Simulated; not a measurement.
In doubt: one-shot GW on d or f shells is unsure (in some of the runs), so the values of those runs are not to be relied on.

The crystal is FeS2 (Pa-3).

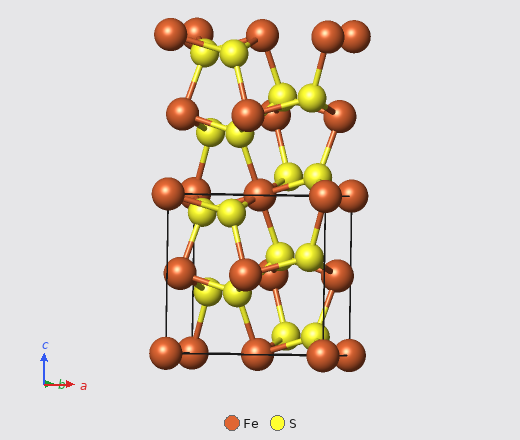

The structure (iron orange, sulfur yellow). Bonds to atoms that aren't drawn are left out. 1×1×2 cells are drawn. Some periodic images of atoms are drawn too.

It takes space group Pa-3 (No. 205, cubic). The conventional cell has a = 5.418 Å, b = 5.418 Å, c = 5.418 Å, α = 90.00°, β = 90.00°, γ = 90.00°. Nearest to Fe lie 6 S at 2.26 Å. S has 1 S at 2.16 Å and 3 Fe at 2.26 Å nearest. Farther neighbours and most contacts between anions are not listed.

```
Fe S
1.0
     5.41780    0.00000    0.00000
     0.00000    5.41780    0.00000
     0.00000    0.00000    5.41780
Fe S
4 8
Direct
  0.00000 0.00000 0.00000
  0.50000 0.00000 0.50000
  0.50000 0.50000 0.00000
  0.00000 0.50000 0.50000
  0.38482 0.38482 0.38482
  0.11518 0.61518 0.88482
  0.88482 0.11518 0.61518
  0.61518 0.88482 0.11518
  0.61518 0.61518 0.61518
  0.88482 0.38482 0.11518
  0.11518 0.88482 0.38482
  0.38482 0.11518 0.88482
```

The cell and positions come from the Crystallography Open Database and are kept as given unless a step says otherwise. PAW set soft_2, made with PBE.

Gaps computed with an electronic-structure code without a self-energy: LDA 0.55 eV, PBEsol 0.55 eV, PBE 0.59 eV, HSE06 2.21 eV, PBE0 2.95 eV and DDH-PBE0 1.00 eV.

What gap should G0W0 on PBE give (4×4×4 mesh, 872 empty bands, screening to 180 eV, default PAW files)?

About 0.04 eV: on its mesh the run moves the gap from 0.60 eV by −0.56 eV. A band edge moves to another state on the way. Among the scalar-relativistic levels given, LDA is nearest (+0.51 eV). Bands and cutoff are finite, so the gap is not at the basis limit. The miss can reach some tenths of an eV and take either sign; the mesh is an error of its own. The 4×4×4 mesh is coarse for this cell (its supercell is 22 Å along the shortest edge). The RPA ε∞ on it, from the PBE start, is 19.91; such meshes misread the long-range screening, most where the gap is narrow. The runs have no spin polarisation. For a closed low-spin shell that is the natural state; where a d or f shell is open it is a constraint, and the gap is then not the crystal's own. With d states at the gap, one-shot GW leans hard on its start.

Wall times in the study that this comes from, which may hold more runs than are used here (FeS2, 12 atoms, k-mesh 4×4×4, cutoff 420 eV), all on 1 × NVIDIA H100 80GB HBM3 (shared by up to 6 runs) with 3 threads of AMD EPYC 7R13 (Zen 3), shared host:

| run | level | empty bands | screening cutoff | frequencies | wall time |
| --- | --- | --- | --- | --- | --- |
| SCF and bands | PBE | – | – | – | 7.5 s |
| G0W0 | PBE | 872 | 180 eV | contour deformation | 1.9 min |
| SCF and bands | HSE06 | – | – | – | 46 s |
| SCF and bands | PBE0 | – | – | – | 37 s |
| SCF and bands | LDA | – | – | – | 7.1 s |
| SCF and bands | PBEsol | – | – | – | 8.7 s |
| SCF and bands | dielectric-dependent PBE0 | – | – | – | 51 s |

[Paths, hosts, dates, memory and timing lines, banners, echoed tables and standing remarks are left out of the program output.]

[Logs are printed without paths, hosts, clocks, repeated set-up lines and the standing remarks that a program may print on its own settings, such as how far it seeks lower states.]

[Runs of the session that timed out or met a known fault of the program may be left out.]

[Cells called generated may have been cut or substituted from an entry of the Crystallography Open Database or the Materials Project.]

[Hosts, paths, dates, database ids (printed as entryN), source tags and the programs' standing remarks are cut or masked in the printed files.]
